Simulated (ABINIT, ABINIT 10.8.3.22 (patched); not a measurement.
**LiF (P6_3mc): making up for missing bands**

Can a closure trick stand in for empty bands in GW on LiF (P6_3mc)?

Method: LDA and many-body steps on it, plane waves, in ABINIT 10.8.3.22 (patched build).

**1. Starting point**

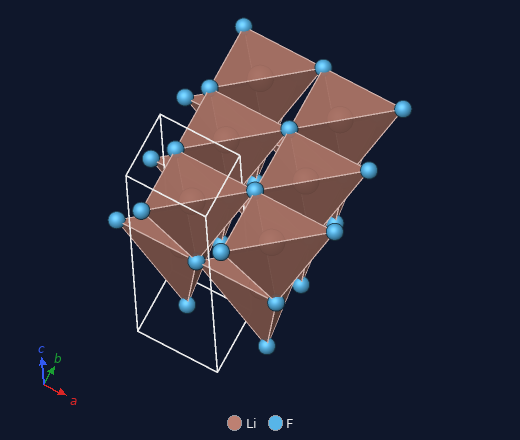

The starting structure, seen from a free direction (lithium pink, fluorine blue). 2×3×1 cells are drawn. Some periodic images of atoms are drawn too.

As a file:

```cif
data_structure
_symmetry_space_group_name_H-M 'P 1'
_symmetry_Int_Tables_number 1
_cell_length_a 3.0609
_cell_length_b 3.0609
_cell_length_c 4.8073
_cell_angle_alpha 90.000
_cell_angle_beta 90.000
_cell_angle_gamma 120.000
_cell_volume 39.01
loop_
_atom_site_label
_atom_site_type_symbol
_atom_site_fract_x
_atom_site_fract_y
_atom_site_fract_z
_atom_site_occupancy
Li1 Li 0.33333 0.66667 0.38115 1
Li2 Li 0.66667 0.33333 0.88115 1
F3 F 0.33333 0.66667 0.99384 1
F4 F 0.66667 0.33333 0.49384 1
```

The cell and positions are those that the Materials Project relaxed with its own functionals (PBE, PBE+U or r2SCAN), kept fixed. This is not the form that LiF usually takes at ambient conditions.

**2. Empty states on the mesh, 3×3×2 mesh, 43 bands**

This step: ABINIT 10.8.3.22 (patched build); DFT, LDA, plane waves, norm-conserving pseudopotentials.

The sums over transitions need many empty states on a uniform mesh; this step solves for them.

Input file run.abi:

```
acell 3*1.0 Angstrom
rprim 
  3.060939817494 -0.000000000024 0.000000000000
  -1.530469908727 2.650851641417 0.000000000000
  0.000000000000 0.000000000000 4.807324570000
ntypat 2
znucl 3 9
natom 4
typat 1 1 2 2
xred 
  0.333333333333 0.666666666667 0.381154260000
  0.666666666667 0.333333333333 0.881154260000
  0.333333333333 0.666666666667 0.993843740000
  0.666666666667 0.333333333333 0.493843740000
pp_dirpath "pseudos"
pseudos "Li.upf, F.upf"
ecut 36
ngkpt 3 3 2
nshiftk 1
shiftk 0 0 0
kptopt 1
chksymbreak 0
iscf -2
irdden 1
istwfk *1
nband 43
nbdbuf 4
tolwfr 1e-09
nstep 60
prtvol 0
indata_prefix "in"
outdata_prefix "out"
tmpdata_prefix "tmp"
```

Launch:

```console
abinit run.abi > log
```

Numbers of over 12 decimals in the logs are rounded to 6 here.

Log:

```text
.Version 10.8.3.22 of ABINIT. v10.8.2 released Aug 2026.

 Symmetries : space group P6_3 m c (#186); Bravais hP (primitive hexag.)
[... echo of the input left out ...]
== DATASET  1 ==================================================================
-   mpi_nproc: 1, omp_nthreads: -1 (-1 if OMP is not activated)

--- !DatasetInfo
iteration_state: {dtset: 1, }
dimensions: {natom: 4, nkpt: 6, mband: 43, nsppol: 1, nspinor: 1, nspden: 1, mpw: 2730, }
cutoff_energies: {ecut:  36.0, pawecutdg:  -1.0, }
[...]
1.04621    1.04621    1.05123    1.13156    1.14260    1.14260    1.21148    1.27372
   1.37949    1.37949    1.52025    1.52025    1.56202    1.64008    1.64008    1.65473
   1.65473    1.73379    1.82676
 prteigrs : prtvol=0 or 1, do not print more k-points.

== END DATASET(S) ==============================================================
================================================================================

 -outvars: echo values of variables after computation  --------
            nband          43
             nkpt           6
          spgroup         186
 [... the other variables as echoed above ...]

 Calculation completed.
```

It took 9.8 s on 1 MPI rank of Arm Neoverse V1, shared host; peak memory 0.07 GiB.

This step gave:

```yaml
gap: 7.629 eV
k_of_the_valence_top: 0, 0, 0
k_of_the_conduction_bottom: 0, 0, 0
least_direct_gap: 7.629 eV
k_points_computed: 6
lowest_point_of_the_top_converged_band_above_the_valence_top: 46.77 eV
```

On this mesh the gap is 7.629 eV.

The density comes from a self-consistent run that is not shown.

**3. Screening, 3×3×2 mesh, 39 bands, screening to 122.5 eV**

The RPA dielectric matrix is built and inverted for each q.

This step: RPA screening on LDA, plane waves, norm-conserving pseudopotentials.

run.abi, as its differences from that of step 2:

```diff
@@ -22,10 +22,11 @@
 chksymbreak 0
-iscf -2
-irdden 1
 istwfk *1
-nband 43
-nbdbuf 4
-tolwfr 1e-09
-nstep 60
-prtvol 0
+occopt 1
+irdwfk 1
+optdriver 3
+nband 39
+ecuteps 4.5
+inclvkb 2
+awtr 1
+symchi 1
 indata_prefix "in"
```

Launch:

```console
abinit run.abi > log
```

Log:

```text
.Version 10.8.3.22 of ABINIT. v10.8.2 released Aug 2026.

 Symmetries : space group P6_3 m c (#186); Bravais hP (primitive hexag.)
[... echo of the input left out ...]
== DATASET  1 ==================================================================
-   mpi_nproc: 1, omp_nthreads: -1 (-1 if OMP is not activated)

--- !DatasetInfo
iteration_state: {dtset: 1, }
dimensions: {natom: 4, nkpt: 6, mband: 39, nsppol: 1, nspinor: 1, nspden: 1, mpw: 2730, }
cutoff_energies: {ecut:  36.0, pawecutdg:  -1.0, }
electrons: {nelect:   2.00000000E+01, charge:   0.00000000E+00, occopt:   1.00000000E+00, tsmear:   1.00000000E-02, }

 SCREENING: Calculation of the susceptibility and dielectric matrices

 Based on a program developped by R.W. Godby, V. Olevano, G. Onida, and L. Reining.
 Incorporated in ABINIT by V. Olevano, G.-M. Rignanese, and M. Torrent.
.Using double precision arithmetic ; gwpc =  8

[... cell and pseudopotentials left out ...]
--------------------------------------------------------------------------------

 ==== K-mesh for the wavefunctions ====
 Number of points in the irreducible wedge :     6
[... list of points left out ...]
 Together with 12 symmetry operations and time-reversal symmetry
 yields    18 points in the full Brillouin Zone.

 ==== Q-mesh for the screening function ====
 Number of points in the irreducible wedge :     6
[... list of points left out ...]
 Together with 12 symmetry operations and time-reversal symmetry
 yields    18 points in the full Brillouin Zone.

 setmesh: FFT mesh size selected  =    20x   20x   36
          total number of points  =        14400

 vcoul_init : cutoff-mode = AUXILIARY_FUNCTION
 q-points for optical limit:   1
     1)      0.000010    0.000020    0.000030

- screening: taking advantage of time-reversal symmetry
- Maximum band index for partially occupied states nbvw = 10
- Remaining bands to be divided among processors   nbcw = 29
- Number of bands treated by each node ~29

 Number of electrons calculated from density =   20.0000; Expected =   20.0000
 average of density, n =  0.075978
 r_s =    1.4647
 omega_plasma =   26.5889 [eV]

 calculating chi0 at frequencies [eV] :
  1    0.000000E+00    0.000000E+00
  2    0.000000E+00    2.658891E+01

--------------------------------------------------------------------------------
  q-point number  1        q = ( 0.000000, 0.000000, 0.000000) [r.l.u.]
--------------------------------------------------------------------------------
[... chi0 elements left out ...]
 For q-point:  0.000010 0.000020 0.000030
  dielectric constant =   1.8611
  dielectric constant without local fields =   1.9441

  Average fulfillment of the sum rule on Im[epsilon] for q-point    1 :     35.89  [%]
[... wings left out ...]
  q-point number  2        q = ( 0.333333, 0.000000, 0.000000) [r.l.u.]
--------------------------------------------------------------------------------
[... chi0 elements left out ...]
  Average fulfillment of the sum rule on Im[epsilon] for q-point    2 :     43.68  [%]

 [... 4 further q-points ...]
```

Elapsed: 6.5 s, on 1 MPI rank; peak memory 0.12 GiB.

This step gave:

```
ε∞ with local fields, on this mesh, along the program's q direction : 1.861
the same without local fields                                       : 1.944
plasma frequency                                                    : 26.59 eV
plane waves in the screening matrix                                 : 111
```

Local fields lower ε∞ by 4 %. On a Γ-centred mesh this coarse the value itself is usually too large, while a short band sum pulls it down.

**4. 39 bands**

The self-energy is evaluated for the states that the input lists, and the levels follow from it, in one-shot runs by the linearised quasiparticle equation.

This step: G0W0 on LDA, plane waves, norm-conserving pseudopotentials.

run.abi, as its differences from that of step 3:

```diff
@@ -25,8 +25,15 @@
 irdwfk 1
-optdriver 3
+optdriver 4
 nband 39
+gwcalctyp 0
+ecutsigx 36
+symsigma 1
+nkptgw 1
+kptgw 
+  0.0000000000 0.0000000000 0.0000000000
+bdgw 
+  8 12
 ecuteps 4.5
-inclvkb 2
-awtr 1
-symchi 1
+irdscr 1
+ppmodel 1
 indata_prefix "in"
```

Launch:

```console
abinit run.abi > log
```

Log:

```text
.Version 10.8.3.22 of ABINIT. v10.8.2 released Aug 2026.

 Symmetries : space group P6_3 m c (#186); Bravais hP (primitive hexag.)
[... echo of the input left out ...]
== DATASET  1 ==================================================================
-   mpi_nproc: 1, omp_nthreads: -1 (-1 if OMP is not activated)

--- !DatasetInfo
iteration_state: {dtset: 1, }
dimensions: {natom: 4, nkpt: 6, mband: 39, nsppol: 1, nspinor: 1, nspden: 1, mpw: 2730, }
cutoff_energies: {ecut:  36.0, pawecutdg:  -1.0, }
electrons: {nelect:   2.00000000E+01, charge:   0.00000000E+00, occopt:   1.00000000E+00, tsmear:   1.00000000E-02, }

 SIGMA: Calculation of the GW corrections

 Based on a program developped by R.W. Godby, V. Olevano, G. Onida, and L. Reining.
 Incorporated in ABINIT by V. Olevano, G.-M. Rignanese, and M. Torrent.
.Using double precision arithmetic ; gwpc =  8

[... cell and pseudopotentials left out ...]
--------------------------------------------------------------------------------

 ==== K-mesh for the wavefunctions ====
 Number of points in the irreducible wedge :     6
[... list of points left out ...]
 Together with 12 symmetry operations and time-reversal symmetry
 yields    18 points in the full Brillouin Zone.

 ==== Q-mesh for screening function ====
 Number of points in the irreducible wedge :     6
[... list of points left out ...]
 Together with 12 symmetry operations and time-reversal symmetry
 yields    18 points in the full Brillouin Zone.

 vcoul_init : cutoff-mode = AUXILIARY_FUNCTION
 q-points for optical limit:   1
     1)      0.000010    0.000020    0.000030
 setmesh: FFT mesh size selected  =    27x   27x   50
          total number of points  =        36450

 Number of electrons calculated from density =   20.0000; Expected =   20.0000
 average of density, n =  0.075978
 r_s =    1.4647
 omega_plasma =   26.5889 [eV]

 === KS Band Gaps ===
  >>>> For spin  1
   Minimum direct gap =   7.6288 [eV], located at k-point      :   0.0000  0.0000  0.0000
   Fundamental gap    =   7.6288 [eV], Top of valence bands at :   0.0000  0.0000  0.0000
                                       Bottom of conduction at :   0.0000  0.0000  0.0000
 SIGMA fundamental parameters:
 PLASMON POLE MODEL  1
 number of plane-waves for SigmaX                 2719
 number of plane-waves for SigmaC and W            111
 number of plane-waves for wavefunctions          2719
 number of bands                                    39
 number of independent spin polarizations            1
 number of spinorial components                      1
 number of k-points in IBZ                           6
 number of q-points in IBZ                           6
 number of symmetry operations                      12
 number of k-points in BZ                           18
 number of q-points in BZ                           18
 number of frequencies for dSigma/dE                 9
 frequency step for dSigma/dE [eV]                0.25
 number of omega for Sigma on real axis              0
 max omega for Sigma on real axis  [eV]           0.00
 zcut for avoiding poles [eV]                     0.10

 EPSILON^-1 parameters (SCR file):
 dimension of the eps^-1 matrix on file            111
 dimension of the eps^-1 matrix used               111
 number of plane-waves for wavefunctions          2719
 number of bands                                    39
 number of q-points in IBZ                           6
 number of frequencies                               2
 number of real frequencies                          1
 number of imag frequencies                          1

 matrix elements of self-energy operator (all in [eV])

 Perturbative Calculation

--- !SelfEnergy_ee
iteration_state: {dtset: 1, }
kpoint     : [   0.000,    0.000,    0.000, ]
spin       : 1
KS_gap     :    7.629
QP_gap     :   12.203
Delta_QP_KS:    4.574
data: !SigmaeeData |
     Band     E0 <VxcDFT>   SigX SigC(E0)      Z dSigC/dE  Sig(E)    E-E0       E
        8  -2.904 -22.386 -30.091   4.753   0.827  -0.209 -24.828  -2.442  -5.345
        9  -2.904 -22.386 -30.091   4.753   0.827  -0.209 -24.828  -2.442  -5.345
       10  -2.751 -22.530 -30.170   4.776   0.826  -0.210 -24.897  -2.367  -5.118
       11   4.878  -9.847  -4.920  -2.475   0.900  -0.111  -7.641   2.207   7.084
       12   9.090 -12.247  -6.707  -2.326   0.885  -0.130  -9.403   2.844  11.934

== END DATASET(S) ==============================================================
================================================================================

 -outvars: echo values of variables after computation  --------
           etotal      0.0000000000E+00
            nband          39
             nkpt           6
          spgroup         186
 [... the other variables as echoed above ...]

 Calculation completed.
```

Wall time 2.6 s (1 MPI rank); peak memory 0.12 GiB.

Numbers from this step:

- G0W0 gap on the points computed: 12.20 eV
- starting gap on the mesh: 7.629 eV
- k of the valence top: 0, 0, 0
- k of the conduction bottom: 0, 0, 0
- Z at the valence top: 0.826
- Z at the conduction bottom: 0.9
- least direct G0W0 gap on the computed points: 12.20 eV

The gap on the mesh goes from 7.63 eV to 12.20 eV, a correction of +4.57 eV.

**5. Screening, 3×3×2 mesh, 18 bands, screening to 122.5 eV**

This step: RPA screening on LDA, plane waves, norm-conserving pseudopotentials.

run.abi, as its differences from that of step 4:

```diff
@@ -25,15 +25,8 @@
 irdwfk 1
-optdriver 4
-nband 39
-gwcalctyp 0
-ecutsigx 36
-symsigma 1
-nkptgw 1
-kptgw 
-  0.0000000000 0.0000000000 0.0000000000
-bdgw 
-  8 12
+optdriver 3
+nband 18
 ecuteps 4.5
-irdscr 1
-ppmodel 1
+inclvkb 2
+awtr 1
+symchi 1
 indata_prefix "in"
```

Launch:

```console
abinit run.abi > log
```

Log:

```text
.Version 10.8.3.22 of ABINIT. v10.8.2 released Aug 2026.

 Symmetries : space group P6_3 m c (#186); Bravais hP (primitive hexag.)
[... echo of the input left out ...]
== DATASET  1 ==================================================================
-   mpi_nproc: 1, omp_nthreads: -1 (-1 if OMP is not activated)

--- !DatasetInfo
iteration_state: {dtset: 1, }
dimensions: {natom: 4, nkpt: 6, mband: 18, nsppol: 1, nspinor: 1, nspden: 1, mpw: 2730, }
cutoff_energies: {ecut:  36.0, pawecutdg:  -1.0, }
electrons: {nelect:   2.00000000E+01, charge:   0.00000000E+00, occopt:   1.00000000E+00, tsmear:   1.00000000E-02, }

 SCREENING: Calculation of the susceptibility and dielectric matrices

 Based on a program developped by R.W. Godby, V. Olevano, G. Onida, and L. Reining.
 Incorporated in ABINIT by V. Olevano, G.-M. Rignanese, and M. Torrent.
.Using double precision arithmetic ; gwpc =  8

[... cell and pseudopotentials left out ...]
--------------------------------------------------------------------------------

 ==== K-mesh for the wavefunctions ====
 Number of points in the irreducible wedge :     6
[... list of points left out ...]
 Together with 12 symmetry operations and time-reversal symmetry
 yields    18 points in the full Brillouin Zone.

 ==== Q-mesh for the screening function ====
 Number of points in the irreducible wedge :     6
[... list of points left out ...]
 Together with 12 symmetry operations and time-reversal symmetry
 yields    18 points in the full Brillouin Zone.

 setmesh: FFT mesh size selected  =    20x   20x   36
          total number of points  =        14400

 vcoul_init : cutoff-mode = AUXILIARY_FUNCTION
 q-points for optical limit:   1
     1)      0.000010    0.000020    0.000030

- screening: taking advantage of time-reversal symmetry
- Maximum band index for partially occupied states nbvw = 10
- Remaining bands to be divided among processors   nbcw = 8
- Number of bands treated by each node ~8

 Number of electrons calculated from density =   20.0000; Expected =   20.0000
 average of density, n =  0.075978
 r_s =    1.4647
 omega_plasma =   26.5889 [eV]

 calculating chi0 at frequencies [eV] :
  1    0.000000E+00    0.000000E+00
  2    0.000000E+00    2.658891E+01

--------------------------------------------------------------------------------
  q-point number  1        q = ( 0.000000, 0.000000, 0.000000) [r.l.u.]
--------------------------------------------------------------------------------
[... chi0 elements left out ...]
 For q-point:  0.000010 0.000020 0.000030
  dielectric constant =   1.7349
  dielectric constant without local fields =   1.7687

  Average fulfillment of the sum rule on Im[epsilon] for q-point    1 :     12.03  [%]
[... wings left out ...]
  q-point number  2        q = ( 0.333333, 0.000000, 0.000000) [r.l.u.]
--------------------------------------------------------------------------------
[... chi0 elements left out ...]
  Average fulfillment of the sum rule on Im[epsilon] for q-point    2 :     17.55  [%]

 [... 4 further q-points ...]
```

Wall time 3 s (1 MPI rank); peak memory 0.11 GiB.

This step gave:

| Property | Result |
| --- | --- |
| ε∞ with local fields, on this mesh, along the program's q direction | 1.735 |
| the same without local fields | 1.769 |
| plasma frequency | 26.59 eV |
| plane waves in the screening matrix | 111 |

(Continued in part 2 of 2.)

[Paths, hosts, dates, memory and timing lines, banners, echoed tables and standing remarks are left out of the program output.]

[Logs are printed without paths, hosts, clocks, repeated set-up lines and the standing remarks that a program may print on its own settings, such as how far it seeks lower states.]

[Runs of the session that timed out or met a known fault of the program may be left out.]

[Hosts, paths, dates, database ids (printed as entryN), source tags and the programs' standing remarks are cut or masked in the printed files.]

[G0W0 gaps are taken among the corrected bands and points alone; a level outside them can change the order at an edge.]

[Where the unnamed code stands beside ABINIT at settings called matched, ABINIT's density can come from a denser mesh and the files from another edition; pairs whose starting gaps differed by over 0.03 eV were left out, so agreement reads better than it is.]
